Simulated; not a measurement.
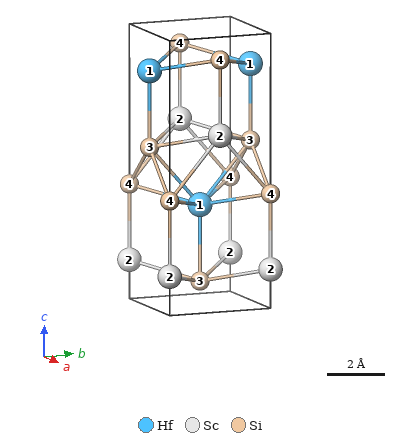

*The structure as given in the input (ball-and-stick view of the cell 2 times as large as that of the calculation, set on its symmetry axes, seen slightly off an axis; atoms are numbered from 1 in the order of the input). An atom can appear more than once, as a periodic image.*

**Density-of-states calculation, with input and output: HfScSi2 (part 1 of 2)**

- system: HfScSi2 (Amm2, 4 atoms in the cell)
- method: DFT revPBE0, scalar-relativistic, plane waves, PAW, no spin polarisation

The structure derives from a Materials Project entry. Figures and captions count atoms from 1; the log counts them from 0 in places.

## The program's output
```
Warning: output.stress: scf.convergence.dr2_threshold = 1e-7 eV (the SCF's general default) is looser than the 4e-10 eV advised for a printed stress (1e-10 eV for each atom of the cell: 4). What an SCF threshold leaves in a stress goes as its square root, and in the free energy as the threshold itself, and one threshold admits the most on a small cell: of the crystals measured, under no hybrid functional and no lock of the moments, on runs that ended without the residual-converged pass, on stresses that held no estimate of that error, the worst erred by over 100 MPa in a component at 1e-7 eV an atom and by under 5 at 1e-10. Set scf.convergence.dr2_threshold to 4e-10 eV or tighter. The threshold is an SCF's pass mark: one that does not reach it within its budget of iterations ends unconverged, or closes short of it on a stop that the run arms, and scf.convergence.dr2_threshold's page says what that costs each kind of run
Warning: output.stress: scf.exx.energy_threshold = 1e-6 eV is looser than the 4e-8 eV advised for a stress under a hybrid functional (1e-8 eV for each atom of the cell: 4). Every SCF of the exchange loop can meet its threshold on dr2 while the loop round them stops early: no threshold on dr2 bounds what that leaves in the stress. Set scf.exx.energy_threshold to 4e-8 eV or tighter. The threshold is the loop's pass mark: a loop that does not reach it within its budget of cycles ends unconverged, and scf.exx.energy_threshold's page has the law
scf.n_extra_bands = 11 over 23 filled bands (N_el = 45.0): the run solves 34 bands
Engine: dft, aarch64-unknown-linux-gnu
Pseudopotentials: kind: paw
Pseudopotential: Hf, paw, valence charge 26, recommended cutoff 420 eV (normal), Hf.paw
Pseudopotential: Sc, paw, valence charge 11, recommended cutoff 420 eV (normal), Sc.paw
Pseudopotential: Si, paw, valence charge 4, recommended cutoff 420 eV (normal), Si.paw
Functional definition: revPBE0
  parameter a = 0.25
  parameter kappa = 1.245
  parameter beta = 0.06672455060314922
  exchange = (1 - a)*pbe_x(kappa = kappa, mu = beta*pi^2/3) + a*exact_x
  correlation = pbe_c(beta = beta)
Crystal: 4 atoms, lattice volume = 69.591 Å³
Basis set: ecut = 420 eV, 1359 PW (Γ), exchange–correlation on 50×72×72 points (8 copies of the dense FFT grid, shifted against one another)
Bands: 34, of which v1, the nominal top of the filled ones, is band 23 counted from 1 (22 counted from 0)
Symmetry: 4 space group operations
Space group: Amm2 (ITA 38), of the structure as read, at distance tolerance 4.1e-5 Å
k-points: 52 of 216 (time reversal used)
Non-local potential: Hf, projectors of the file, l = 0: 3, l = 1: 2, l = 2: 2, l = 3: 3
Non-local potential: Sc, projectors of the file, l = 0: 3, l = 1: 2, l = 2: 3, l = 3: 1
Non-local potential: Si, projectors of the file, l = 0: 2, l = 1: 2, l = 2: 2
PAW form: soft (Blöchl's): semilocal exchange-correlation on the pseudo side does not see the compensation charge
PAW frozen core: Hf, regenerated for the run's functional, and the local potential with it (the file was generated under x = pbe(κ = 0.804, μ = 0.2195149727645171), c = pbe(β = 0.06672455060314922))
PAW frozen core: Sc, regenerated for the run's functional, and the local potential with it (the file was generated under x = pbe(κ = 0.804, μ = 0.2195149727645171), c = pbe(β = 0.06672455060314922))
PAW frozen core: Si, regenerated for the run's functional, and the local potential with it (the file was generated under x = pbe(κ = 0.804, μ = 0.2195149727645171), c = pbe(β = 0.06672455060314922))
PAW one-centre angular grid: Hf, 590 points (default); XC on 64 Gauss nodes
PAW one-centre angular grid: Sc, 590 points (default); XC on 64 Gauss nodes
PAW one-centre angular grid: Si, 110 points (default); XC on 64 Gauss nodes
Initial density: superposition of atomic densities (neutral atoms: chi_scale 0, normalization atom), corrected by the library's trained network
Initial wavefunctions: pseudopotential atomic-orbital guess
Functional: x = revpbe(κ = 1.245, μ = 0.2195149727645171), c = pbe(β = 0.06672455060314922), warm-up for x = 0.75 revpbe(κ = 1.245, μ = 0.2195149727645171) + 0.25 exact, c = pbe(β = 0.06672455060314922)
SCF iter   1: F=—  HF=-19148.322044 eV  |F-HF|=—  |Δ(HF+E_count)|=         —  Δρ=3.46e-3  dr2=1.01e-2  ethr=1.77e-3  ⟨swp⟩=6.3  Hψ=7279  notcnv=0
preconditioner: auto → Kerker (q_TF=auto, 2.537 Å⁻¹)  [metal: Δε(μ)=0.005 eV  Ē_g=11.772 eV  σ=0.050 eV  W_gap=0.06  n_scr=24 (ndim 8)  ℏωp=24.0 eV  f_vac=0.000  D(μ)=3.11/eV (n_scr^D=26)]
SCF iter   2: F=—  HF=-19148.321454 eV  |F-HF|=—  |Δ(HF+E_count)|=   5.90e-4  Δρ=2.02e-3  dr2=4.04e-3  ethr=2.25e-5  ⟨swp⟩=4.0  Hψ=4337  notcnv=0  defer=13
SCF iter   3: F=—  HF=-19148.321127 eV  |F-HF|=—  |Δ(HF+E_count)|=   3.27e-4  Δρ=8.14e-4  dr2=6.26e-4  ethr=8.98e-6  ⟨swp⟩=3.1  Hψ=3358  notcnv=0  defer=7
iter 4 solved again at ethr=7.92e-8 eV; its pass at ethr=1.39e-6 eV (dr2=3.57e-5 eV) is discarded
SCF iter   4: F=—  HF=-19148.320851 eV  |F-HF|=—  |Δ(HF+E_count)|=   2.76e-4  Δρ=2.48e-4  dr2=3.67e-5  ethr=7.92e-8  ⟨swp⟩=2.6  Hψ=6916  notcnv=0  defer=1
SCF iter   5: F=—  HF=-19148.320846 eV  |F-HF|=—  |Δ(HF+E_count)|=   4.95e-6  Δρ=5.25e-5  dr2=2.41e-6  ethr=7.92e-8  ⟨swp⟩=2.9  Hψ=3085  notcnv=0
SCF iter   6: F=—  HF=-19148.320846 eV  |F-HF|=—  |Δ(HF+E_count)|=   8.39e-8  Δρ=2.07e-5  dr2=2.78e-7  ethr=5.36e-9  ⟨swp⟩=3.8  Hψ=3635  notcnv=0
SCF iter   7: F=—  HF=-19148.320846 eV  |F-HF|=—  |Δ(HF+E_count)|=   1.26e-8  Δρ=6.56e-6  dr2=2.02e-8  ethr=6.17e-10  ⟨swp⟩=3.8  Hψ=3853  notcnv=0
SCF iter   8: F=—  HF=-19148.320846 eV  |F-HF|=—  |Δ(HF+E_count)|=   6.01e-9  Δρ=1.56e-6  dr2=2.10e-9  ethr=4.49e-11  ⟨swp⟩=3.9  Hψ=3849  notcnv=0
SCF iter   9: F=-19148.320846 eV  HF=-19148.320846 eV  |F-HF|=3.78e-10  |Δ(HF+E_count)|=  9.46e-11  Δρ=4.75e-7  dr2=1.64e-10  ethr=4.67e-12  ⟨swp⟩=3.0  Hψ=3229  notcnv=0
SCF 1 converged in 9 iterations: F = -19148.320846 eV  dr2 = 1.64e-10
  greatest PAW one-centre occupation: 0.998 electrons in one spin orbital (limit 2), on the Hf atom at site 0 (counted from 0), in its partial waves of l = 0
Initial density: handed on by an earlier stage of this run
Initial wavefunctions: those handed on with the density
Functional: x = 0.75 revpbe(κ = 1.245, μ = 0.2195149727645171) + 0.25 exact, c = pbe(β = 0.06672455060314922)
Frozen-core exchange: fock
iter 1 solved again at ethr=2.65e-4 eV; its pass at ethr=1.00e-1 eV (dr2=1.19e-1 eV) is discarded
SCF iter   1: F=—  HF=-19144.082308 eV  |F-HF|=—  |Δ(HF+E_count)|=         —  Δρ=1.07e-2  dr2=1.38e-1  ethr=2.65e-4  ⟨swp⟩=5.0  Hψ=8886  notcnv=0
preconditioner: auto → Kerker (q_TF=auto, 2.537 Å⁻¹)  [metal: Δε(μ)=0.001 eV  Ē_g=15.644 eV  σ=0.050 eV  W_gap=0.01  n_scr=24 (ndim 8)  ℏωp=24.0 eV  f_vac=0.000  D(μ)=1.71/eV (n_scr^D=8)]
SCF iter   2: F=—  HF=-19144.011504 eV  |F-HF|=—  |Δ(HF+E_count)|=   7.08e-2  Δρ=5.73e-3  dr2=3.74e-2  ethr=2.65e-4  ⟨swp⟩=4.0  Hψ=4975  notcnv=0
SCF iter   3: F=—  HF=-19144.002898 eV  |F-HF|=—  |Δ(HF+E_count)|=   8.61e-3  Δρ=2.77e-3  dr2=1.64e-2  ethr=6.72e-5  ⟨swp⟩=3.1  Hψ=4428  notcnv=0
SCF iter   4: F=—  HF=-19143.999829 eV  |F-HF|=—  |Δ(HF+E_count)|=   3.07e-3  Δρ=8.78e-4  dr2=1.15e-2  ethr=1.59e-5  ⟨swp⟩=3.0  Hψ=3298  notcnv=0
SCF iter   5: F=—  HF=-19143.999673 eV  |F-HF|=—  |Δ(HF+E_count)|=   1.56e-4  Δρ=2.15e-4  dr2=1.11e-2  ethr=1.46e-6  ⟨swp⟩=3.5  Hψ=3650  notcnv=0
SCF iter   6: F=—  HF=-19143.999668 eV  |F-HF|=—  |Δ(HF+E_count)|=   4.13e-6  Δρ=5.77e-5  dr2=3.24e-6  ethr=8.93e-8  ⟨swp⟩=4.0  Hψ=4292  notcnv=0
SCF iter   7: F=—  HF=-19143.999668 eV  |F-HF|=—  |Δ(HF+E_count)|=   6.78e-7  Δρ=1.60e-5  dr2=3.94e-7  ethr=7.20e-9  ⟨swp⟩=3.6  Hψ=4104  notcnv=0  defer=1
SCF iter   8: F=-19143.999667 eV  HF=-19143.999668 eV  |F-HF|=1.51e-7  |Δ(HF+E_count)|=   1.06e-7  Δρ=4.54e-6  dr2=3.33e-8  ethr=8.75e-10  ⟨swp⟩=3.2  Hψ=4365  notcnv=0
SCF 2 converged in 8 iterations: F = -19143.999667 eV  dr2 = 3.33e-8
  Residual-converged pass: ⟨swp⟩=3.1  Hψ=3781  notcnv=0  max |occ|·‖R‖ = 6.6e-6 eV (tolerance 6.7e-6 eV)  dr2=3.37e-8  dr2_onsite=4.54e-9  max |Δocc| = 2.9e-10
  greatest PAW one-centre occupation: 1.002 electrons in one spin orbital (limit 2), on the Hf atom at site 0 (counted from 0), in its partial waves of l = 0
hybrid outer 1: dexx = +2.225e-2 eV, tail = 4.65e-2 eV
Frozen-core exchange: fock
SCF iter   1: F=—  HF=-19144.028041 eV  |F-HF|=—  |Δ(HF+E_count)|=         —  Δρ=1.06e-3  dr2=4.41e-3  ethr=5.16e-4  ⟨swp⟩=2.7  Hψ=3583  notcnv=0
preconditioner: auto → none  [insulator: Δε(μ)=0.119 eV  Ē_g=15.231 eV  σ=0.050 eV  W_gap=0.90  n_scr=24 (ndim 8)  ℏωp=24.0 eV  f_vac=0.000  D(μ)=0.30/eV (n_scr^D=0)]
SCF iter   2: F=—  HF=-19144.027610 eV  |F-HF|=—  |Δ(HF+E_count)|=   4.30e-4  Δρ=2.79e-4  dr2=3.30e-3  ethr=2.58e-6  ⟨swp⟩=3.7  Hψ=4298  notcnv=0
SCF iter   3: F=—  HF=-19144.027602 eV  |F-HF|=—  |Δ(HF+E_count)|=   8.60e-6  Δρ=1.29e-4  dr2=8.29e-6  ethr=1.61e-7  ⟨swp⟩=3.1  Hψ=3193  notcnv=0
SCF iter   4: F=—  HF=-19144.027601 eV  |F-HF|=—  |Δ(HF+E_count)|=   1.04e-6  Δρ=2.42e-5  dr2=3.87e-7  ethr=1.84e-8  ⟨swp⟩=3.2  Hψ=3637  notcnv=0  defer=2
SCF iter   5: F=—  HF=-19144.027601 eV  |F-HF|=—  |Δ(HF+E_count)|=   5.05e-8  Δρ=1.06e-5  dr2=5.57e-8  ethr=8.60e-10  ⟨swp⟩=3.9  Hψ=5003  notcnv=0
SCF iter   6: F=—  HF=-19144.027601 eV  |F-HF|=—  |Δ(HF+E_count)|=   8.36e-9  Δρ=2.59e-6  dr2=8.00e-9  ethr=1.24e-10  ⟨swp⟩=3.0  Hψ=4074  notcnv=0
SCF iter   7: F=—  HF=-19144.027601 eV  |F-HF|=—  |Δ(HF+E_count)|=   2.34e-9  Δρ=7.67e-7  dr2=4.44e-10  ethr=1.78e-11  ⟨swp⟩=3.1  Hψ=3633  notcnv=0
SCF iter   8: F=-19144.027601 eV  HF=-19144.027601 eV  |F-HF|=3.64e-12  |Δ(HF+E_count)|=  1.02e-10  Δρ=2.65e-7  dr2=1.89e-11  ethr=1.00e-12  ⟨swp⟩=3.2  Hψ=3574  notcnv=0
SCF 3 converged in 8 iterations: F = -19144.027601 eV  dr2 = 1.89e-11
  Residual-converged pass: ⟨swp⟩=3.2  Hψ=3998  notcnv=0  max |occ|·‖R‖ = 2.6e-7 eV (tolerance 2.7e-7 eV)  dr2=1.96e-11  dr2_onsite=4.32e-11  max |Δocc| = 2.8e-13
hybrid outer 2: dexx = +3.913e-3 eV, tail = 6.53e-3 eV, Δε = 1.65e-1 eV (about 1.62e-1 eV left of the loop's levels), ΔF = 3.58e-2 eV/Å (tail 3.13e-1)
Frozen-core exchange: fock
SCF iter   1: F=—  HF=-19144.032285 eV  |F-HF|=—  |Δ(HF+E_count)|=         —  Δρ=1.89e-4  dr2=4.36e-5  ethr=7.26e-5  ⟨swp⟩=3.0  Hψ=3602  notcnv=0
preconditioner: auto → none  [insulator: Δε(μ)=0.308 eV  Ē_g=15.211 eV  σ=0.050 eV  W_gap=1.00  n_scr=24 (ndim 8)  ℏωp=24.0 eV  f_vac=0.000  D(μ)=0.00/eV (n_scr^D=0)]
SCF iter   2: F=-19144.032275 eV  HF=-19144.032276 eV  |F-HF|=1.41e-6  |Δ(HF+E_count)|=   8.83e-6  Δρ=3.87e-5  dr2=1.26e-5  ethr=7.01e-8  ⟨swp⟩=3.9  Hψ=3832  notcnv=0
SCF 4 stopped early in 2 iterations: F = -19144.032275 eV  dr2 = 1.26e-5
  Residual-converged pass: ⟨swp⟩=4.0  Hψ=4578  notcnv=0  max |occ|·‖R‖ = 6.5e-6 eV (tolerance 6.7e-6 eV)  dr2=1.26e-5  dr2_onsite=9.73e-8  max |Δocc| = 8.5e-10
hybrid outer 3: dexx = +7.869e-5 eV, tail = 2.31e-4 eV, Δε = 1.57e-1 eV (about 3.29e-2 eV left of the loop's levels), ΔF = 7.28e-3 eV/Å (tail 6.63e-2)
Frozen-core exchange: fock
SCF iter   1: F=—  HF=-19144.029106 eV  |F-HF|=—  |Δ(HF+E_count)|=         —  Δρ=7.36e-5  dr2=1.13e-4  ethr=2.87e-7  ⟨swp⟩=5.4  Hψ=4263  notcnv=0
preconditioner: auto → none  [insulator: Δε(μ)=0.307 eV  Ē_g=15.207 eV  σ=0.050 eV  W_gap=1.00  n_scr=24 (ndim 8)  ℏωp=24.0 eV  f_vac=0.000  D(μ)=0.00/eV (n_scr^D=0)]
SCF iter   2: F=—  HF=-19144.029105 eV  |F-HF|=—  |Δ(HF+E_count)|=   9.97e-7  Δρ=2.47e-5  dr2=1.10e-4  ethr=8.57e-9  ⟨swp⟩=3.1  Hψ=3332  notcnv=0
SCF iter   3: F=—  HF=-19144.032361 eV  |F-HF|=—  |Δ(HF+E_count)|=   3.26e-3  Δρ=3.99e-5  dr2=2.53e-6  ethr=1.06e-9  ⟨swp⟩=4.9  Hψ=5671  notcnv=0
SCF iter   4: F=—  HF=-19144.032361 eV  |F-HF|=—  |Δ(HF+E_count)|=   6.09e-7  Δρ=1.27e-5  dr2=9.72e-7  ethr=1.06e-9  ⟨swp⟩=3.0  Hψ=3870  notcnv=0
SCF iter   5: F=—  HF=-19144.032361 eV  |F-HF|=—  |Δ(HF+E_count)|=   5.33e-8  Δρ=5.53e-6  dr2=7.87e-7  ethr=4.75e-10  ⟨swp⟩=3.0  Hψ=3114  notcnv=0
SCF iter   6: F=—  HF=-19144.032367 eV  |F-HF|=—  |Δ(HF+E_count)|=   5.85e-6  Δρ=9.84e-6  dr2=1.28e-7  ethr=3.62e-11  ⟨swp⟩=5.1  Hψ=6402  notcnv=0
SCF iter   7: F=—  HF=-19144.032367 eV  |F-HF|=—  |Δ(HF+E_count)|=   2.47e-8  Δρ=3.07e-6  dr2=4.95e-8  ethr=3.62e-11  ⟨swp⟩=3.2  Hψ=3339  notcnv=0
Mixer restart at iter 7: flushing history
SCF iter   8: F=—  HF=-19144.032367 eV  |F-HF|=—  |Δ(HF+E_count)|=   1.81e-7  Δρ=3.03e-6  dr2=1.07e-8  ethr=1.29e-11  ⟨swp⟩=4.8  Hψ=4766  notcnv=0  defer=8
SCF iter   9: F=—  HF=-19144.032367 eV  |F-HF|=—  |Δ(HF+E_count)|=   1.39e-8  Δρ=1.63e-6  dr2=3.86e-9  ethr=1.19e-11  ⟨swp⟩=4.1  Hψ=3410  notcnv=0  defer=33
SCF iter  10: F=—  HF=-19144.032367 eV  |F-HF|=—  |Δ(HF+E_count)|=   3.79e-9  Δρ=1.58e-6  dr2=5.52e-9  ethr=4.62e-12  ⟨swp⟩=4.2  Hψ=3687  notcnv=0  defer=44
SCF iter  11: F=-19144.032367 eV  HF=-19144.032367 eV  |F-HF|=9.46e-11  |Δ(HF+E_count)|=  4.00e-10  Δρ=2.07e-7  dr2=8.22e-11  ethr=4.62e-12  ⟨swp⟩=4.1  Hψ=3417  notcnv=0  defer=35
SCF 5 converged in 11 iterations: F = -19144.032367 eV  dr2 = 8.22e-11
  Residual-converged pass: ⟨swp⟩=3.7  Hψ=4104  notcnv=0  max |occ|·‖R‖ = 2.6e-7 eV (tolerance 2.7e-7 eV)  dr2=8.75e-11  dr2_onsite=6.60e-11  max |Δocc| = 5.0e-14
hybrid outer 4: dexx = +4.467e-6 eV, tail = 2.34e-7 eV, Δε = 1.50e-2 eV (about 2.27e-3 eV left of the loop's levels), ΔF = 2.78e-3 eV/Å (tail 8.76e-4)
Frozen-core exchange: fock
```

Run time: the revPBE0 single point behind this (4 atoms in its input) needed 3.5 min on 4 threads of Arm Neoverse V2, with a peak memory of 3.8 GiB. Launch command: `dft run input.yaml --threads 4 --pin off --max-ram 8192MiB --backend cpu --events-out ev --progress --plain --runs-dir out`. The host was shared, and the program was a development build.
